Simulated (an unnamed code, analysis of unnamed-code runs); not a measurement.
# The substitutional impurity La_Li in Li2ZnCl4 (Fd-3m) at charge +2

How does the lattice of Li2ZnCl4 (Fd-3m) respond to La_Li at charge +2, and which states lie at the filling edge? The model is a cell of 56 host atoms with 1 Li taken out and 1 La put in.

Program: the unnamed code. Level of theory: plane-wave PAW DFT, PBEsol; relaxation and single points of a defect supercell at fixed charge in a uniform background. Results are calculated unless marked as measured.

### 1. Starting point

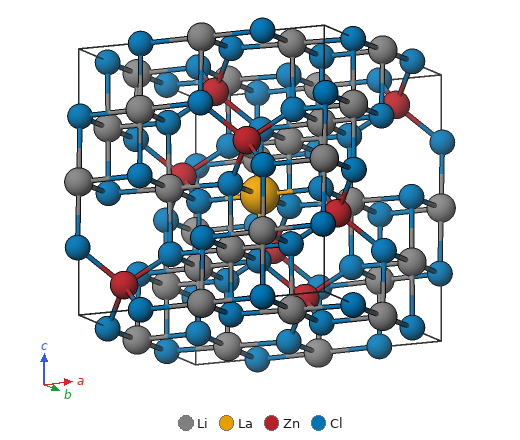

The cell as given, from a free direction (lithium grey, lanthanum orange, zinc red, chlorine blue). Some periodic images of atoms are drawn too.

The cell holds 56 atoms: 15 Li, 1 La, 8 Zn and 32 Cl. Its edges and angles: a = 10.232 Å, b = 10.232 Å, c = 10.232 Å, α = 90.0°, β = 90.0°, γ = 90.0°. It derives from Li2ZnCl4 (space group Fd-3m). Nearest the centre at fractional (0.625, 0.625, 0.625): La12 at 0.00 Å, Cl26 at 2.52 Å, Cl51 at 2.52 Å, Cl48 at 2.52 Å, Cl56 at 2.52 Å, Cl40 at 2.52 Å, Cl44 at 2.52 Å, Li1 at 3.62 Å. The cell carries charge +2.

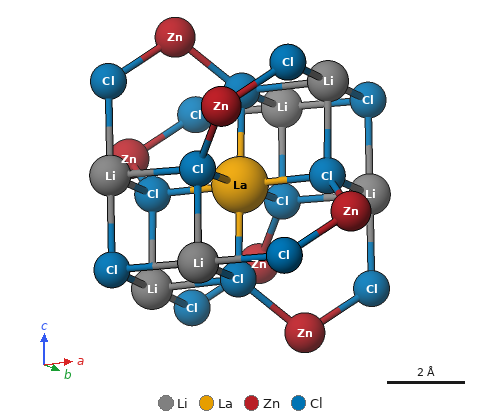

The atoms within 5 Å of the centre.

Screening for the image-charge correction: ε∞ = 3.24, ε0 = 8.04, from a response run on this crystal (DFPT, PBEsol) at that run's own cell.

The cell's shortest repeat is 10.2 Å.

### 2. Geometry, PBEsol

Random displacements of about 0.05 Å break the site symmetry at the start, so that the relaxation can reach a distorted minimum if there is one. Forces are taken at the zone centre alone. The cell holds 2 electrons fewer than the neutral one, with a uniform background that keeps it neutral on the whole.

The input, qp2.relax_smeared/input.yaml:

```yaml
crystal:
  lattice:
    - [10.23227833, 0.0, 0.0]
    - [0.0, 10.23227833, 0.0]
    - [0.0, 0.0, 10.23227833]
  atoms:
    - { symbol: Li, position: [0.375, 0.375, 0.625] }
    - { symbol: Li, position: [0.375, 0.875, 0.125] }
    - { symbol: Li, position: [0.875, 0.375, 0.125] }
    - { symbol: Li, position: [0.875, 0.875, 0.625] }
    - { symbol: Li, position: [0.375, 0.125, 0.875] }
    - { symbol: Li, position: [0.375, 0.625, 0.375] }
    - { symbol: Li, position: [0.875, 0.125, 0.375] }
    - { symbol: Li, position: [0.875, 0.625, 0.875] }
    - { symbol: Li, position: [0.125, 0.125, 0.625] }
    - { symbol: Li, position: [0.125, 0.625, 0.125] }
    - { symbol: Li, position: [0.625, 0.125, 0.125] }
    - { symbol: Li, position: [0.625, 0.625, 0.625] }
    - { symbol: Li, position: [0.125, 0.375, 0.875] }
    - { symbol: Li, position: [0.125, 0.875, 0.375] }
    - { symbol: Li, position: [0.625, 0.375, 0.375] }
    - { symbol: Li, position: [0.625, 0.875, 0.875] }
    - { symbol: Zn, position: [0.0, 0.0, 0.0] }
    - { symbol: Zn, position: [0.0, 0.5, 0.5] }
    - { symbol: Zn, position: [0.5, 0.0, 0.5] }
    - { symbol: Zn, position: [0.5, 0.5, 0.0] }
    - { symbol: Zn, position: [0.25, 0.25, 0.25] }
    - { symbol: Zn, position: [0.25, 0.75, 0.75] }
    - { symbol: Zn, position: [0.75, 0.25, 0.75] }
    - { symbol: Zn, position: [0.75, 0.75, 0.25] }
    - { symbol: Cl, position: [0.37837204, 0.12162796, 0.12162796] }
    - { symbol: Cl, position: [0.37837204, 0.62162796, 0.62162796] }
    - { symbol: Cl, position: [0.87837204, 0.12162796, 0.62162796] }
    - { symbol: Cl, position: [0.87837204, 0.62162796, 0.12162796] }
    - { symbol: Cl, position: [0.37162796, 0.37162796, 0.87162796] }
    - { symbol: Cl, position: [0.37162796, 0.87162796, 0.37162796] }
    - { symbol: Cl, position: [0.87162796, 0.37162796, 0.37162796] }
    - { symbol: Cl, position: [0.87162796, 0.87162796, 0.87162796] }
    - { symbol: Cl, position: [0.37837204, 0.37837204, 0.37837204] }
    - { symbol: Cl, position: [0.37837204, 0.87837204, 0.87837204] }
    - { symbol: Cl, position: [0.87837204, 0.37837204, 0.87837204] }
    - { symbol: Cl, position: [0.87837204, 0.87837204, 0.37837204] }
    - { symbol: Cl, position: [0.37162796, 0.12837204, 0.62837204] }
    - { symbol: Cl, position: [0.37162796, 0.62837204, 0.12837204] }
    - { symbol: Cl, position: [0.87162796, 0.12837204, 0.12837204] }
    - { symbol: Cl, position: [0.87162796, 0.62837204, 0.62837204] }
    - { symbol: Cl, position: [0.12837204, 0.37162796, 0.62837204] }
    - { symbol: Cl, position: [0.12837204, 0.87162796, 0.12837204] }
    - { symbol: Cl, position: [0.62837204, 0.37162796, 0.12837204] }
    - { symbol: Cl, position: [0.62837204, 0.87162796, 0.62837204] }
    - { symbol: Cl, position: [0.12837204, 0.12837204, 0.87162796] }
    - { symbol: Cl, position: [0.12837204, 0.62837204, 0.37162796] }
    - { symbol: Cl, position: [0.62837204, 0.12837204, 0.37162796] }
    - { symbol: Cl, position: [0.62837204, 0.62837204, 0.87162796] }
    - { symbol: Cl, position: [0.12162796, 0.37837204, 0.12162796] }
    - { symbol: Cl, position: [0.12162796, 0.87837204, 0.62162796] }
    - { symbol: Cl, position: [0.62162796, 0.37837204, 0.62162796] }
    - { symbol: Cl, position: [0.62162796, 0.87837204, 0.12162796] }
    - { symbol: Cl, position: [0.12162796, 0.12162796, 0.37837204] }
    - { symbol: Cl, position: [0.12162796, 0.62162796, 0.87837204] }
    - { symbol: Cl, position: [0.62162796, 0.12162796, 0.87837204] }
    - { symbol: Cl, position: [0.62162796, 0.62162796, 0.37837204] }
  supercell: [1, 1, 1]
  defects: [{ substitution: { at: 11, symbol: La } }]
total_charge: 2
basis:
  ecutwfc: 420
  xc_grid: 2
hamiltonian:
  xc: pbesol
  pseudopotentials: { kind: paw, paw: { folder: soft_1 }, xc_functional: pbe }
kpoints:
  mp_grid: { grid: [1, 1, 1] }
scf:
  occupations: { method: fermi_dirac, width: 0.01 }
  max_iter: 80
output:
  forces: true
  charged_corrections: { epsilon: 3.24, static_epsilon: 8.04 }
relax:
  f_tol: 0.01
  max_steps: 80
  random_displacement: { amplitude: 0.05, seed: 8429 }
checkpoint:
  write: "../qp2.relax_smeared.run"
  compress: false
  write_wavefunctions: true
  write_every: 100000
```

Started as:

```sh
$ dft run input.yaml --threads 4 --pin off --max-ram 7536MiB --backend cpu --events-out ev --progress --plain --runs-dir out
```

Numbers of over 12 decimals in the logs are rounded to 6 here.

What it wrote:

```text
[... repeated set-up lines and file paths are left out, and long positions are rounded to six places ...]
Engine: dft, aarch64-unknown-linux-gnu
Pseudopotentials: kind: paw
Pseudopotential: Li, paw, valence charge 3, recommended cutoff 420 eV (normal), soft_1/Li.paw
Pseudopotential: La, paw, valence charge 11, recommended cutoff 420 eV (normal), soft_1/La.paw
Pseudopotential: Zn, paw, valence charge 12, recommended cutoff 420 eV (normal), soft_1/Zn.paw
Pseudopotential: Cl, paw, valence charge 7, recommended cutoff 420 eV (normal), soft_1/Cl.paw
Functional definition: PBEsol
  exchange = pbesol_x
  correlation = pbesol_c
Crystal: 56 atoms, lattice volume = 1071.315 Å³
Basis set: ecut = 420 eV, 20863 PW (Γ), exchange–correlation on 144×144×144 points (8 copies of the dense FFT grid, shifted against one another)
Bands: 243, of which v1, the nominal top of the filled ones, is band 187 counted from 1 (186 counted from 0)
Symmetry: 1 space group operations
k-points: 1
Non-local potential: Li, projectors of the file, l = 0: 3, l = 1: 2, l = 2: 1
Non-local potential: La, projectors of the file, l = 0: 3, l = 1: 2, l = 2: 2, l = 3: 3
Non-local potential: Zn, projectors of the file, l = 0: 2, l = 1: 2, l = 2: 3, l = 3: 1
Non-local potential: Cl, projectors of the file, l = 0: 2, l = 1: 2, l = 2: 1
PAW form: soft (Blöchl's): semilocal exchange-correlation on the pseudo side does not see the compensation charge
PAW frozen core: La, regenerated for the run's functional, and the local potential with it (the file was generated under x = pbe(κ = 0.804, μ = 0.219515), c = pbe(β = 0.066725))
PAW frozen core: Zn, regenerated for the run's functional, and the local potential with it (the file was generated under x = pbe(κ = 0.804, μ = 0.219515), c = pbe(β = 0.066725))
PAW frozen core: Cl, regenerated for the run's functional, and the local potential with it (the file was generated under x = pbe(κ = 0.804, μ = 0.219515), c = pbe(β = 0.066725))
PAW one-centre angular grid: Li, 110 points (default); XC on 64 Gauss nodes
PAW one-centre angular grid: La, 590 points (default); XC on 64 Gauss nodes
PAW one-centre angular grid: Zn, 590 points (default); XC on 64 Gauss nodes
PAW one-centre angular grid: Cl, 110 points (default); XC on 64 Gauss nodes
Initial density: superposition of atomic densities (chi_scale 0.1, normalization cell, long waves kept (reshape's long-wave potential 0.27 eV rms))
Initial wavefunctions: pseudopotential atomic-orbital guess
Functional: x = pbesol(κ = 0.804, μ = 0.123457), c = pbesol(β = 0.046)
SCF iter   1: F=—  HF=-69541.929740 eV  |F-HF|=—  |Δ(HF+E_count)|=         —  Δρ=3.21e-1  dr2=2.22e3  ethr=3.10e-3  ⟨swp⟩=8.0  Hψ=1230  notcnv=0  defer=32
preconditioner: auto → Resta (q_TF=auto, 2.289 Å⁻¹)  ε∞=3.8  [insulator: Δε(μ)=0.037 eV  Ē_g=12.472 eV  σ=0.010 eV  W_gap=0.72  n_scr=202 (ndim 8)  ℏωp=21.0 eV  f_vac=0.000  D(μ)=59.85/eV (n_scr^D=586)  ε∞_Penn≈3.8]
SCF iter   2: F=—  HF=-69553.339020 eV  |F-HF|=—  |Δ(HF+E_count)|=    1.14e1  Δρ=8.44e-2  dr2=1.28e2  ethr=3.10e-3  ⟨swp⟩=7.0  Hψ=712  notcnv=0  defer=46
SCF iter   3: F=—  HF=-69526.515456 eV  |F-HF|=—  |Δ(HF+E_count)|=    2.68e1  Δρ=6.30e-2  dr2=6.69e1  ethr=3.10e-3  ⟨swp⟩=3.0  Hψ=471  notcnv=0  defer=48
SCF iter   4: F=—  HF=-69502.196463 eV  |F-HF|=—  |Δ(HF+E_count)|=    2.43e1  Δρ=3.45e-2  dr2=1.80e1  ethr=3.10e-3  ⟨swp⟩=4.0  Hψ=644  notcnv=0  defer=48
SCF iter   5: F=—  HF=-69499.633683 eV  |F-HF|=—  |Δ(HF+E_count)|=    2.56e0  Δρ=2.50e-2  dr2=1.27e1  ethr=3.10e-3  ⟨swp⟩=2.0  Hψ=424  notcnv=0  defer=48
SCF iter   6: F=—  HF=-69496.920418 eV  |F-HF|=—  |Δ(HF+E_count)|=    2.71e0  Δρ=1.76e-2  dr2=6.82e0  ethr=3.10e-3  ⟨swp⟩=4.0  Hψ=465  notcnv=0  defer=48
SCF iter   7: F=—  HF=-69494.887428 eV  |F-HF|=—  |Δ(HF+E_count)|=    2.03e0  Δρ=1.02e-2  dr2=2.36e0  ethr=1.82e-3  ⟨swp⟩=6.0  Hψ=393  notcnv=0  defer=48
SCF iter   8: F=—  HF=-69493.951957 eV  |F-HF|=—  |Δ(HF+E_count)|=   9.35e-1  Δρ=1.19e-3  dr2=2.28e-2  ethr=6.32e-4  ⟨swp⟩=5.0  Hψ=473  notcnv=0  defer=50
SCF iter   9: F=—  HF=-69494.065283 eV  |F-HF|=—  |Δ(HF+E_count)|=   1.13e-1  Δρ=4.30e-3  dr2=3.55e-1  ethr=6.10e-6  ⟨swp⟩=8.0  Hψ=862  notcnv=0  defer=48
SCF iter  10: F=—  HF=-69493.949424 eV  |F-HF|=—  |Δ(HF+E_count)|=   1.16e-1  Δρ=9.51e-4  dr2=1.21e-2  ethr=6.10e-6  ⟨swp⟩=7.0  Hψ=852  notcnv=0  defer=50
SCF iter  11: F=—  HF=-69493.945092 eV  |F-HF|=—  |Δ(HF+E_count)|=   4.33e-3  Δρ=2.15e-4  dr2=7.29e-4  ethr=3.24e-6  ⟨swp⟩=6.0  Hψ=388  notcnv=0  defer=50
SCF iter  12: F=—  HF=-69493.946944 eV  |F-HF|=—  |Δ(HF+E_count)|=   1.85e-3  Δρ=9.25e-5  dr2=1.97e-4  ethr=1.95e-7  ⟨swp⟩=4.0  Hψ=427  notcnv=0  defer=50
SCF iter  13: F=—  HF=-69493.946891 eV  |F-HF|=—  |Δ(HF+E_count)|=   5.28e-5  Δρ=2.77e-5  dr2=1.17e-5  ethr=5.26e-8  ⟨swp⟩=4.0  Hψ=377  notcnv=0  defer=50
SCF iter  14: F=-69493.946887 eV  HF=-69493.946890 eV  |F-HF|=2.39e-6  |Δ(HF+E_count)|=   1.63e-6  Δρ=1.51e-5  dr2=2.38e-6  ethr=6.68e-10  ⟨swp⟩=5.0  Hψ=876  notcnv=0
SCF 1 converged in 14 iterations: F = -69493.946887 eV  dr2 = 2.38e-6
  greatest PAW one-centre occupation: 1.000 electrons in one spin orbital (limit 2), on the Li atom at site 10 (counted from 0), in its partial waves of l = 0
relax step   1: F+E_penalty+E_count = -69493.94688716 eV  Δ(F+E_penalty+E_count) = +0.000e0 eV  max|allowed force component| = 2.414e0 eV/Å  Δτ_max = 0.0000 Å  (14 SCF iters, dr2 threshold 2.50e-6 eV, accepted)
[... the SCF cycles and remarks between the steps are left out from here to the last step ...]
relax step   2: F+E_penalty+E_count = -69495.87840757 eV  Δ(F+E_penalty+E_count) = -1.932e0 eV  max|allowed force component| = 6.756e-1 eV/Å  Δτ_max = 0.1949 Å  (6 SCF iters, dr2 threshold 1.00e-4 eV, accepted)
relax step   3: F+E_penalty+E_count = -69496.28342585 eV  Δ(F+E_penalty+E_count) = -4.050e-1 eV  max|allowed force component| = 2.686e-1 eV/Å  Δτ_max = 0.2000 Å  (7 SCF iters, dr2 threshold 2.85e-5 eV, accepted)
relax step   4: F+E_penalty+E_count = -69496.45644396 eV  Δ(F+E_penalty+E_count) = -1.730e-1 eV  max|allowed force component| = 1.908e-1 eV/Å  Δτ_max = 0.0938 Å  (7 SCF iters, dr2 threshold 5.65e-6 eV, accepted)
relax step   5: F+E_penalty+E_count = -69496.47155839 eV  Δ(F+E_penalty+E_count) = -1.511e-2 eV  max|allowed force component| = 3.996e-2 eV/Å  Δτ_max = 0.0703 Å  (6 SCF iters, dr2 threshold 5.75e-6 eV, accepted)
SCF iter   1: F=—  HF=-69496.474479 eV  |F-HF|=—  |Δ(HF+E_count)|=         —  Δρ=1.05e-3  dr2=8.36e-3  ethr=2.42e-5  ⟨swp⟩=6.0  Hψ=682  notcnv=0  defer=44
SCF iter   2: F=—  HF=-69496.472142 eV  |F-HF|=—  |Δ(HF+E_count)|=   2.34e-3  Δρ=5.37e-4  dr2=1.89e-3  ethr=2.24e-6  ⟨swp⟩=2.0  Hψ=385  notcnv=0  defer=44
SCF iter   3: F=—  HF=-69496.471609 eV  |F-HF|=—  |Δ(HF+E_count)|=   5.34e-4  Δρ=5.71e-5  dr2=3.68e-5  ethr=5.05e-7  ⟨swp⟩=2.0  Hψ=382  notcnv=0  defer=44
SCF iter   4: F=—  HF=-69496.473021 eV  |F-HF|=—  |Δ(HF+E_count)|=   1.41e-3  Δρ=2.21e-5  dr2=6.15e-6  ethr=9.85e-9  ⟨swp⟩=2.0  Hψ=386  notcnv=0  defer=44
SCF iter   5: F=—  HF=-69496.473021 eV  |F-HF|=—  |Δ(HF+E_count)|=   4.35e-8  Δρ=1.65e-5  dr2=1.82e-6  ethr=1.64e-9  ⟨swp⟩=2.0  Hψ=371  notcnv=0  defer=44
SCF iter   6: F=—  HF=-69496.473020 eV  |F-HF|=—  |Δ(HF+E_count)|=   6.46e-7  Δρ=6.08e-6  dr2=3.38e-7  ethr=4.86e-10  ⟨swp⟩=2.0  Hψ=335  notcnv=0  defer=44
SCF iter   7: F=-69496.473020 eV  HF=-69496.473020 eV  |F-HF|=3.42e-9  |Δ(HF+E_count)|=   2.99e-8  Δρ=1.62e-6  dr2=3.84e-8  ethr=2.67e-11  ⟨swp⟩=4.0  Hψ=757  notcnv=0
SCF 6 converged in 7 iterations: F = -69496.473020 eV  dr2 = 3.84e-8
relax step   6: F+E_penalty+E_count = -69496.47302014 eV  Δ(F+E_penalty+E_count) = -1.462e-3 eV  max|allowed force component| = 2.333e-3 eV/Å  Δτ_max = 0.0179 Å  (7 SCF iters, accepted)
NSCF: frozen V_eff on 1 k-points
the band table was solved once a step of the walk had ended and its energy, with any forces and stress, was formed, with the checks that follow a solve (1231 applications of the Hamiltonian). They found nothing against the state; [...]
SCF converged after 7 iterations
Free energy (F): -69496.473020 eV
Harris-Foulkes:  -69496.473020 eV  (|F-HF|=3.42e-9)
Internal energy: -69496.473020 eV  (E = F + TS)
E sigma→0 (E₀):  -69496.473020 eV
Fermi energy:    4.549886 eV
--- Per-component energies (eV) ---
  E_band       = -2004.551647
  E_kinetic    = 6486.102687
  E_local      = -28091.095536  (includes V_loc(G=0)·N_el)
  E_nonlocal   = 7399.224794
  E_hartree    = 10215.550545
  E_xc         = -4288.619578
  E_vxc        = -4425.672479  (∫ρ·V_xc dr)
  E_paw        = -41096.421069  (= ΣΔE_a)
  E_vpaw       = -3804.217196  (= ΣTr[D̂ρ^β])
  E_aug_tail   = 0.005315  (compensation charges beyond the density's cutoff)
  E_ewald      = -20130.277891
  E_core_change = 9.057713  (= ΣΔE_core)
  E_smearing   = -0.000000  (= −TS)
  E_closure    = -0.000000  (closes the sum)
  E_deformation_potential = 22.507648  (in the stress; not in F)
  Σ components = -69496.473020   (vs F -69496.473020, Δ=0.00e0)
--- Forces (eV/Å), atoms counted from 1 ---
  atom   1  Li     0.00207917     0.00190635     0.00210699
  atom   2  Li     0.00019567    -0.00067410    -0.00011615
  [... 3 atoms left out ...]
  atom   6  Li     0.00162342     0.00095597     0.00114997
  [... 5 atoms left out ...]
  atom  12  La     0.00070553     0.00091114    -0.00080036
  [... 2 atoms left out ...]
  atom  15  Li     0.00119413     0.00176325     0.00145887
  [... 10 atoms left out ...]
  atom  26  Cl     0.00012995     0.00141762     0.00141925
  [... 13 atoms left out ...]
  atom  40  Cl     0.00102179    -0.00165969    -0.00156059
  [... 3 atoms left out ...]
  atom  44  Cl    -0.00193572     0.00143726    -0.00107773
  [... 3 atoms left out ...]
  atom  48  Cl    -0.00149138    -0.00176638    -0.00069494
  [... 2 atoms left out ...]
  atom  51  Cl     0.00150442     0.00028052     0.00166173
  [... 4 atoms left out ...]
  atom  56  Cl     0.00133339     0.00138961    -0.00099920
  max |Σ_I F_I| component: 3.63e-5 eV/Å
--- Charged-cell corrections in eV (Makov–Payne, q = +2.000 e, ε = 8.040) ---
  F (periodic)     = -69496.473020  (uncorrected; the corrections below are reported, never added to it)
  E_corr1          = +0.993249  (monopole, q²α_M/2εL)
  F Makov-Payne    = -69495.479771  (F + E_corr1; no measured alignment; for a localised charge, not one spread in a band: unchecked)
  no potential alignment in this run, which stands beside a crystal: run the host's input off dft write-host-input, and read the two finished runs by dft place-levels (neither reads a slab, a wire or a sheet, whose cell leaves a vacuum)
--- Band table (eV) ---
  k-point 0: bands = ["-40.2220", "-40.2213", "-40.2207", "-40.2199", [... 235 left out ...] "11.8273", "12.0927", "12.0940", "12.0966"]
--- Relaxed structure (6 steps of the walk, 6 accepted, 0 SCFs on fresh bases) ---
  F+E_penalty+E_count = -69496.47302014 eV   max|allowed force component| = 2.333e-3 eV/Å
  atoms:
    - { symbol: Li, position: [0.358947, 0.358981, 0.615425] }
    - { symbol: Li, position: [0.370389, 0.878691, 0.124509] }
    [... 3 atoms left out ...]
    - { symbol: Li, position: [0.359159, 0.615802, 0.359303] }
    [... 5 atoms left out ...]
    - { symbol: La, position: [0.624268, 0.624172, 0.625005] }
    [... 2 atoms left out ...]
    - { symbol: Li, position: [0.615690, 0.359144, 0.359253] }
    [... 10 atoms left out ...]
    - { symbol: Cl, position: [0.355937, 0.619080, 0.619049] }
    [... 13 atoms left out ...]
    - { symbol: Cl, position: [0.892668, 0.629936, 0.629906] }
    [... 3 atoms left out ...]
    - { symbol: Cl, position: [0.629903, 0.892594, 0.629870] }
    [... 3 atoms left out ...]
    - { symbol: Cl, position: [0.629947, 0.630015, 0.893285] }
    [... 2 atoms left out ...]
    - { symbol: Cl, position: [0.619026, 0.355868, 0.619032] }
    [... 4 atoms left out ...]
    - { symbol: Cl, position: [0.619106, 0.619145, 0.356547] }
```

Wall time 44 s (4 threads of Arm Neoverse V1, shared host); peak memory 1.2 GiB; 2.8 min of CPU time.

Step by step:

```tsv
step	energy less that of the first step (eV)	largest force component (eV/Å)
1	0.0000	2.4135
2	-1.9315	0.6756
3	-2.3365	0.2686
4	-2.5096	0.1908
5	-2.5247	0.0400
6	-2.5261	0.0023
```

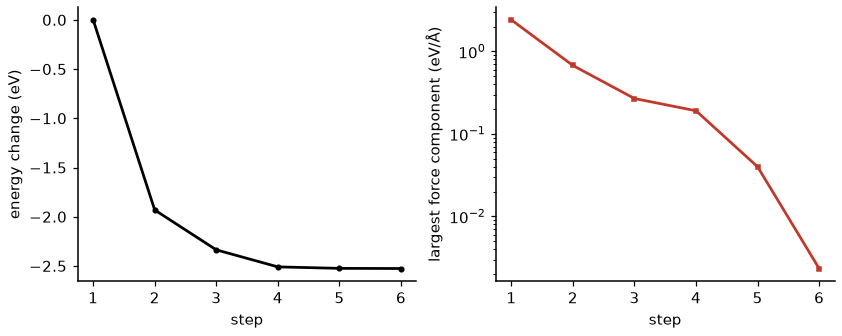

Energy and largest force along the relaxation.

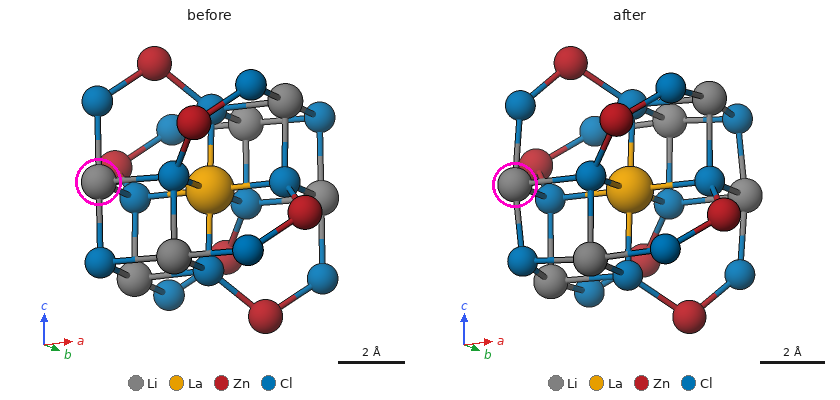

Before and after: the atoms that start within 5 Å of the centre. Li1, which moves most, is ringed if it is among them.

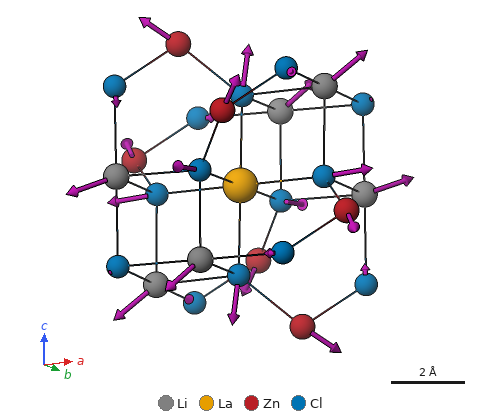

Displacements in the relaxation from the typed sites near the centre, exaggerated, the mean shift taken out; the longest in the cell stands for 0.24 Å.

The atoms that moved most (Å, from the sites as typed, ahead of the random displacement, the mean shift of all atoms taken out):

```tsv
atom	dx	dy	dz	length
Li1	-0.159	-0.159	-0.093	0.243
Li8	0.158	0.092	0.158	0.242
Li16	0.091	0.157	0.158	0.241
Li15	-0.090	-0.157	-0.156	0.239
Li6	-0.157	-0.089	-0.156	0.238
Li4	0.156	0.156	0.088	0.237
Cl48	0.022	0.022	0.226	0.228
Cl51	-0.021	-0.225	-0.022	0.227
```

The largest force component ends at 0.0023 eV/Å, within the tolerance of 0.01 eV/Å. The energy fell by 2.53 eV, counted from the randomly displaced start.

Neighbours of La12 at the end:

```tsv
atom	distance (Å)
Cl48	2.746
Cl51	2.747
Cl26	2.747
Cl40	2.747
Cl44	2.748
Cl56	2.748
Li1	3.840
Li8	3.841
Li16	3.841
Li15	3.841
Li6	3.842
Li4	3.842
```

(Continued in part 2 of 2.)

[Logs are printed without paths, hosts, clocks, repeated set-up lines and the standing remarks that a program may print on its own settings, such as how far it seeks lower states.]

[Hosts, paths, dates, database ids (printed as entryN), source tags and the programs' standing remarks are cut or masked in the printed files.]

[A defect's name tells the site on which it was built; relaxed atoms can leave that site.]

[For some hosts the program warned that the k-mesh of the response run may be too coarse for force constants and the static dielectric constant; such warnings are not shown here.]
